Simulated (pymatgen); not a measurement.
# FeCu₂GeSe₄ seen with X-rays and with neutrons

FeCu₂GeSe₄ in the tetragonal space group I4̄2m, with a = 5.644 Å and c = 11.155 Å (computed by DFT). Both patterns were computed from this one structure by kinematic theory, for Ag Kα radiation (0.5609 Å) and neutrons of 2.0775 Å (nuclear scattering alone). The axis Q = 4π sin θ/λ doesn’t depend on the wavelength, so lines of the same planes stand at the same place.

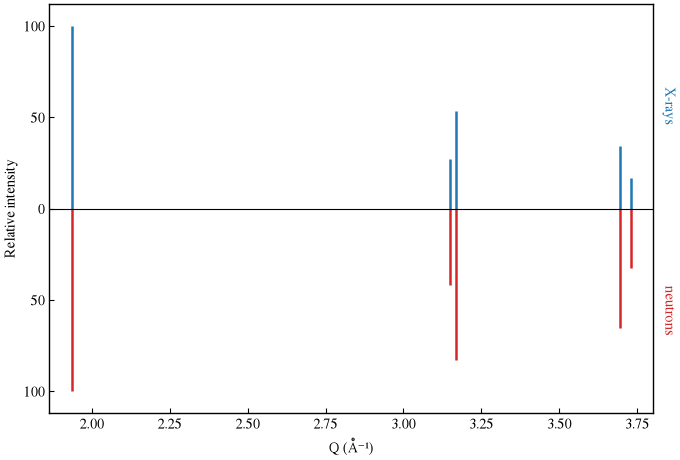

(112), at d = 3.246 Å, is the strongest line with both in the range shown. (312) goes from 34 % with X-rays to 65 % with neutrons. X-rays scatter from electrons, so Se with 34 of them outweighs Fe with 26, and the atoms' scattering falls off towards high Q. Neutrons scatter from nuclei, without such a fall-off, and with scattering lengths that have nothing to do with the number of electrons: 8.0 fm for Se, 8.2 fm for Ge, 7.7 fm for Cu and 9.4 fm for Fe. Both patterns are scaled to their strongest line in the range shown; lines under about 1 % are missing. The run says nothing on whether this crystal structure is the stable one.

Wall times of the underlying runs (pymatgen, FeCu2GeSe4), all on 1 thread of Arm Neoverse V1, shared host:

| run | wall time |
| --- | --- |
| X-ray powder pattern | 1.5 s |
| neutron powder pattern | 1.5 s |
